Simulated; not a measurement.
**C2H7GaS: a spread of methods and bases**

How do the results and run time of C2H7GaS respond when the settings are drawn wide?

Computed with an electronic-structure code, Gaussian basis. Level: the settings change from run to run.

### 1 The relaxed structure

The geometry comes from an earlier relaxation with PBE0-D4 in a triple-zeta def2 set; it is a stationary point, not always the lowest conformer.

SMILES `CC[S][GaH2]`, 11 atoms, charge 0, spin multiplicity 1.

Atoms are counted from 1 here; the program's logs count them from 0.

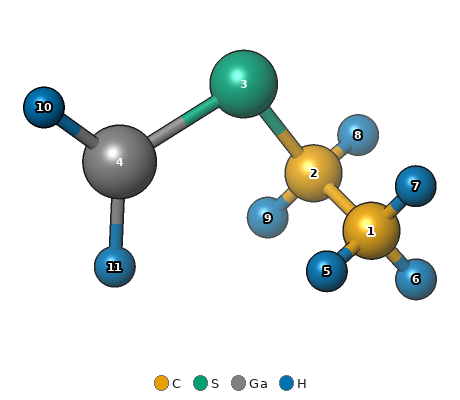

The structure; carbon amber, sulfur teal, gallium grey, hydrogen blue; atoms are numbered from 1 in the order of the file.

Geometry (Å):

```xyz
11
C2H7GaS
C    -0.7469    1.2275    0.5304
C    -0.1277   -0.0616    1.0257
S     1.5318   -0.3726    0.3267
Ga    1.0638   -1.3164   -1.5880
H    -0.9347    1.1825   -0.5449
H    -1.7009    1.4111    1.0335
H    -0.0887    2.0773    0.7207
H     0.0208   -0.0305    2.1072
H    -0.7713   -0.9158    0.8111
H     2.2692   -1.6879   -2.5052
H    -0.4501   -1.5705   -1.8965
```

### 2 RPBE/def2-mTZVPP

This run has multiplicity 3, restricted open-shell orbitals, atoms shaken by 0.03 Å, high accuracy.

Input file in.yaml:

```yaml
crystal:
  periodic: [false, false, false]
  atoms:
    - {symbol: C, position_ang: [-0.684497, 1.252128, 0.502020]}
    - {symbol: C, position_ang: [-0.129615, -0.033991, 1.043527]}
    - {symbol: S, position_ang: [1.522488, -0.368840, 0.305387]}
    - {symbol: Ga, position_ang: [1.008451, -1.313974, -1.533759]}
    - {symbol: H, position_ang: [-0.996234, 1.141409, -0.482104]}
    - {symbol: H, position_ang: [-1.693381, 1.425765, 1.012373]}
    - {symbol: H, position_ang: [-0.091836, 2.097367, 0.723554]}
    - {symbol: H, position_ang: [0.046695, -0.031452, 2.099867]}
    - {symbol: H, position_ang: [-0.780360, -0.865861, 0.837416]}
    - {symbol: H, position_ang: [2.269622, -1.719295, -2.510541]}
    - {symbol: H, position_ang: [-0.465657, -1.621709, -1.853655]}
basis:
  gaussian: {orbitals: def2-mTZVPP}
magnetization: {spin_polarized: false, initial_magnetization: 2}
hamiltonian: {xc: {name: RPBE}}
accuracy: high
output: {forces: true}
```

On the command line:

```
$ dft run in.yaml --threads 4 --pin off --events-out ev --progress --plain --max-ram 10444MiB
```

Standard output, shortened:

```text
Functional definition: RPBE
  name "RPBE"
  cite "Hammer, Hansen & Nørskov, Phys. Rev. B 59, 7413 (1999) doi:10.1103/PhysRevB.59.7413"
  cite "Perdew, Burke & Ernzerhof, Phys. Rev. Lett. 77, 3865 (1996) doi:10.1103/PhysRevLett.77.3865"
[...]
2934 factors; integrals over basis functions are off by at most 7.5e-9 eV
[...]
mean field -65395.39896697 eV, -2403.2365854428 hartree, gradient 2.6e-8 eV, S^2 2.000000; 10 other end points of the search recorded, 0 dependent functions left out
[...]
reference -65395.39897116 eV, -2403.2365855967 hartree; 34, 32 occupied and 102, 104 virtual orbitals, 2934 factors
Total energy: -65395.39897116 eV, -2403.2365855967 hartree
Atom 0 at    -0.684497     1.252128     0.502020 Å, force    -2.288495    -0.253674     2.198397 eV/Å
Atom 1 at    -0.129615    -0.033991     1.043527 Å, force     0.734786    -0.564070     0.104713 eV/Å
Atom 2 at     1.522488    -0.368840     0.305387 Å, force     0.985310     1.743450     2.753443 eV/Å
Atom 3 at     1.008451    -1.313974    -1.533759 Å, force     0.097005    -1.668295    -3.580638 eV/Å
Atom 4 at    -0.996234     1.141409    -0.482104 Å, force    -0.026157     0.074007    -2.456898 eV/Å
Atom 5 at    -1.693381     1.425765     1.012373 Å, force     0.943504    -0.165859    -0.060834 eV/Å
Atom 6 at    -0.091836     2.097367     0.723554 Å, force     0.934349     1.203280    -0.065084 eV/Å
Atom 7 at     0.046695    -0.031452     2.099867 Å, force     0.101909     0.282645     1.013503 eV/Å
Atom 8 at    -0.780360    -0.865861     0.837416 Å, force    -0.522457    -0.723395    -0.392545 eV/Å
Atom 9 at     2.269622    -1.719295    -2.510541 Å, force    -0.437831     0.030137     0.552109 eV/Å
Atom 10 at    -0.465657    -1.621709    -1.853655 Å, force    -0.521923     0.041773    -0.066165 eV/Å
Dipole moment:    -0.348612     0.515351     0.844862 e Å
```

It took 12 s on 4 threads of Intel Xeon Platinum 8488C, shared host; peak memory 0.62 GiB.

Largest force 3.951 eV/Å, dipole 5.04 D.

### 3 wB97/STO-3G

Input file in.yaml:

```yaml
crystal:
  periodic: [false, false, false]
  atoms:
    - {symbol: C, position_ang: [-0.746928, 1.227464, 0.530372]}
    - {symbol: C, position_ang: [-0.127665, -0.061602, 1.025744]}
    - {symbol: S, position_ang: [1.531827, -0.372576, 0.326670]}
    - {symbol: Ga, position_ang: [1.063757, -1.316403, -1.588037]}
    - {symbol: H, position_ang: [-0.934707, 1.182518, -0.544892]}
    - {symbol: H, position_ang: [-1.700887, 1.411098, 1.033526]}
    - {symbol: H, position_ang: [-0.088717, 2.077324, 0.720710]}
    - {symbol: H, position_ang: [0.020800, -0.030494, 2.107170]}
    - {symbol: H, position_ang: [-0.771294, -0.915805, 0.811056]}
    - {symbol: H, position_ang: [2.269237, -1.687918, -2.505153]}
    - {symbol: H, position_ang: [-0.450123, -1.570505, -1.896466]}
basis:
  gaussian: {orbitals: STO-3G}
hamiltonian: {xc: {name: wB97}}
output: {forces: true}
```

Launched as before.

Standard output, shortened:

```text
Functional definition: wB97
  name "wB97"
  cite "Chai & Head-Gordon, J. Chem. Phys. 128, 084106 (2008) doi:10.1063/1.2834918"
  cite "Becke, J. Chem. Phys. 107, 8554 (1997) doi:10.1063/1.475007"
[...]
  # The coefficients of nought are those of the uniform gas.
[...]
      + integral(e_c_pw_opposite_spin*poly(b97_u_opposite, 1, cos1, cos2, cos3, cos4))
517 factors; integrals over basis functions are off by at most 5.6e-5 eV
232 factors; integrals over basis functions are off by at most 2.8e-6 eV
[...]
mean field -64644.32486262 eV, -2375.6351212041 hartree, gradient 4.3e-7 eV, S^2 0.000000; 6 other end points of the search recorded, 0 dependent functions left out
[...]
reference -64644.32485560 eV, -2375.6351209463 hartree; 33, 33 occupied and 11, 11 virtual orbitals, 517 factors
Total energy: -64644.32485560 eV, -2375.6351209463 hartree
[...]
Atom 1 at    -0.127665    -0.061602     1.025744 Å, force     0.986498    -0.873426     0.021193 eV/Å
Atom 2 at     1.531827    -0.372576     0.326670 Å, force    -0.595326    -1.239313    -2.552732 eV/Å
Atom 3 at     1.063757    -1.316403    -1.588037 Å, force    -0.044447    -0.100164    -0.227789 eV/Å
Atom 4 at    -0.934707     1.182518    -0.544892 Å, force    -0.043663    -0.043518    -0.267240 eV/Å
Atom 5 at    -1.700887     1.411098     1.033526 Å, force    -0.170232     0.048934     0.092119 eV/Å
Atom 6 at    -0.088717     2.077324     0.720710 Å, force     0.158153     0.216749     0.083316 eV/Å
Atom 7 at     0.020800    -0.030494     2.107170 Å, force    -0.106644     0.131891     0.403145 eV/Å
Atom 8 at    -0.771294    -0.915805     0.811056 Å, force    -0.371401    -0.183592    -0.036677 eV/Å
Atom 9 at     2.269237    -1.687918    -2.505153 Å, force    -2.369141     0.810346     1.970362 eV/Å
Atom 10 at    -0.450123    -1.570505    -1.896466 Å, force     3.024418     0.560198     0.744014 eV/Å
Dipole moment:    -0.193839     0.112907     0.219951 e Å
```

It took 3.5 s on 4 threads of Intel Xeon Platinum 8488C, shared host.

Largest force 3.186 eV/Å, dipole 1.51 D.

### 4 BHLYP/aug-pcseg-2

This run has charge -1, multiplicity 2.

Changes to in.yaml since step 3:

```diff
@@ -15,4 +15,6 @@
 basis:
-  gaussian: {orbitals: STO-3G}
-hamiltonian: {xc: {name: wB97}}
+  gaussian: {orbitals: aug-pcseg-2}
+total_charge: -1
+magnetization: {spin_polarized: true, initial_magnetization: 1}
+hamiltonian: {xc: {name: BHLYP}}
 output: {forces: true}
```

The command is unchanged.

Standard output, shortened:

```text
Functional definition: BHLYP
  name "BHLYP"
  cite "Becke, J. Chem. Phys. 98, 1372 (1993) doi:10.1063/1.464304"
  cite "Becke, Phys. Rev. A 38, 3098 (1988) doi:10.1103/PhysRevA.38.3098"
  cite "Lee, Yang & Parr, Phys. Rev. B 37, 785 (1988) doi:10.1103/PhysRevB.37.785"
[...]
1751 factors; their error is unknown
[...]
mean field -65402.13867872 eV, -2403.4842652812 hartree, gradient 5.4e-6 eV, S^2 0.752122; 10 other end points of the search recorded, 0 dependent functions left out
[...]
reference -65402.13889018 eV, -2403.4842730522 hartree; 34, 33 occupied and 328, 329 virtual orbitals, 1751 factors
Total energy: -65402.13889018 eV, -2403.4842730522 hartree
Atom 0 at    -0.746928     1.227464     0.530372 Å, force    -0.199356     0.185579    -0.105614 eV/Å
Atom 1 at    -0.127665    -0.061602     1.025744 Å, force     0.152325    -0.176420     0.199713 eV/Å
Atom 2 at     1.531827    -0.372576     0.326670 Å, force     0.115240     0.433566     0.921592 eV/Å
Atom 3 at     1.063757    -1.316403    -1.588037 Å, force    -0.253029    -0.533918    -1.032630 eV/Å
Atom 4 at    -0.934707     1.182518    -0.544892 Å, force     0.097586     0.006058     0.337724 eV/Å
Atom 5 at    -1.700887     1.411098     1.033526 Å, force     0.176897    -0.011226    -0.113365 eV/Å
Atom 6 at    -0.088717     2.077324     0.720710 Å, force    -0.169690    -0.238167    -0.045281 eV/Å
Atom 7 at     0.020800    -0.030494     2.107170 Å, force    -0.122301     0.033779    -0.271711 eV/Å
Atom 8 at    -0.771294    -0.915805     0.811056 Å, force     0.164412     0.243355     0.031495 eV/Å
Atom 9 at     2.269237    -1.687918    -2.505153 Å, force     0.003738     0.014682     0.042683 eV/Å
Atom 10 at    -0.450123    -1.570505    -1.896466 Å, force     0.034179     0.042712     0.035394 eV/Å
Dipole moment:    -0.422845     0.786099     0.993718 e Å
```

It took 52 s on 4 threads of Intel Xeon Platinum 8488C, shared host; peak memory 2.4 GiB.

Largest force 1.190 eV/Å, ⟨S²⟩ 0.752.

### 5 B2GP-PLYP/def2-SVP

Changes to in.yaml since step 4:

```diff
@@ -15,6 +15,4 @@
 basis:
-  gaussian: {orbitals: aug-pcseg-2}
-total_charge: -1
-magnetization: {spin_polarized: true, initial_magnetization: 1}
-hamiltonian: {xc: {name: BHLYP}}
+  gaussian: {orbitals: def2-SVP}
+hamiltonian: {xc: {name: B2GP-PLYP}}
 output: {forces: true}
```

Same command.

Standard output, shortened:

```text
Functional definition: B2GP-PLYP
  name "B2GP-PLYP"
  cite "Karton, Tarnopolsky, Lamère, Schatz & Martin, J. Phys. Chem. A 112, 12868 (2008) doi:10.1021/jp801805p"
  cite "Becke, Phys. Rev. A 38, 3098 (1988) doi:10.1103/PhysRevA.38.3098"
  cite "Lee, Yang & Parr, Phys. Rev. B 37, 785 (1988) doi:10.1103/PhysRevB.37.785"
[...]
1135 factors; integrals over basis functions are off by at most 1.6e-3 eV
[...]
mean field -65360.92893907 eV, -2401.9698352821 hartree, gradient 7.0e-6 eV, S^2 0.000000; 0 other end points of the search recorded, 0 dependent functions left out
16 core orbitals not correlated: weight in the atoms' cores, before any rotation towards them, 1.000 or more for the frozen orbitals, at most 0.000 for the correlated occupied ones
reference -65360.92906613 eV, -2401.9698399513 hartree; 17, 17 occupied and 80, 80 virtual orbitals, 1135 factors
[...]
Atom 1 at    -0.127665    -0.061602     1.025744 Å, force    -0.015571     0.053259    -0.025494 eV/Å
Atom 2 at     1.531827    -0.372576     0.326670 Å, force     0.307678    -0.005116    -0.008575 eV/Å
Atom 3 at     1.063757    -1.316403    -1.588037 Å, force    -0.035717    -0.080982    -0.150786 eV/Å
Atom 4 at    -0.934707     1.182518    -0.544892 Å, force    -0.039934    -0.000172    -0.186959 eV/Å
Atom 5 at    -1.700887     1.411098     1.033526 Å, force    -0.163768     0.040329     0.077987 eV/Å
Atom 6 at    -0.088717     2.077324     0.720710 Å, force     0.118687     0.150183     0.037649 eV/Å
Atom 7 at     0.020800    -0.030494     2.107170 Å, force    -0.000504     0.005209     0.192548 eV/Å
Atom 8 at    -0.771294    -0.915805     0.811056 Å, force    -0.158193    -0.142015    -0.012335 eV/Å
Atom 9 at     2.269237    -1.687918    -2.505153 Å, force    -0.051734     0.013990     0.034740 eV/Å
Atom 10 at    -0.450123    -1.570505    -1.896466 Å, force     0.070494    -0.000890    -0.002953 eV/Å
Dipole moment:    -0.300704     0.024964     0.025767 e Å
```

Wall time 3.3 s (4 threads of Intel Xeon Platinum 8488C, shared host).

Largest force 0.308 eV/Å, dipole 1.45 D.

### 6 RPA/STO-3G

This run has charge +1, multiplicity 2, atoms shaken by 0.03 Å, a grid of angular degree 11, high accuracy.

Input file in.yaml:

```yaml
crystal:
  periodic: [false, false, false]
  atoms:
    - {symbol: C, position_ang: [-0.700885, 1.186584, 0.477213]}
    - {symbol: C, position_ang: [-0.117718, -0.093880, 1.024960]}
    - {symbol: S, position_ang: [1.574288, -0.322319, 0.316117]}
    - {symbol: Ga, position_ang: [1.034045, -1.327924, -1.617420]}
    - {symbol: H, position_ang: [-0.945740, 1.106749, -0.523541]}
    - {symbol: H, position_ang: [-1.690581, 1.435969, 1.030371]}
    - {symbol: H, position_ang: [-0.114735, 2.061247, 0.753414]}
    - {symbol: H, position_ang: [-0.022363, 0.009625, 2.127067]}
    - {symbol: H, position_ang: [-0.732318, -0.935981, 0.785113]}
    - {symbol: H, position_ang: [2.296919, -1.674622, -2.509574]}
    - {symbol: H, position_ang: [-0.482541, -1.571891, -1.903564]}
basis:
  gaussian: {orbitals: STO-3G, final_grid: {core_spheres: 5, valence_spheres: 4, degree: 11}}
total_charge: 1
magnetization: {spin_polarized: true, initial_magnetization: 1}
hamiltonian: {xc: {name: HF}}
correlation: {method: rpa}
accuracy: high
```

The command is unchanged.

Standard output, shortened:

```text
Functional definition: HF
  name "HF"
  cite "Fock, Z. Phys. 61, 126 (1930) doi:10.1007/BF01340294"
  parent pbe
[...]
803 factors; integrals over basis functions are off by at most 4.8e-9 eV
[...]
mean field -64569.26367753 eV, -2372.8766735305 hartree, gradient 1.9e-8 eV, S^2 1.436987; 13 other end points of the search recorded, 0 dependent functions left out
16 core orbitals not correlated: weight in the atoms' cores, before any rotation towards them, 0.999 or more for the frozen orbitals, at most 0.001 for the correlated occupied ones
reference -64569.26367753 eV, -2372.8766735305 hartree; 17, 16 occupied and 11, 12 virtual orbitals, 803 factors
Total energy: -64575.41974336 eV, -2373.1029047768 hartree
```

Run time: 3.2 s. Hardware: 4 threads of Intel Xeon Platinum 8488C, shared host.

⟨S²⟩ 1.437. The spin excess of 0.69 shows a contaminated determinant.

(Part 1 of 2 ends here.)
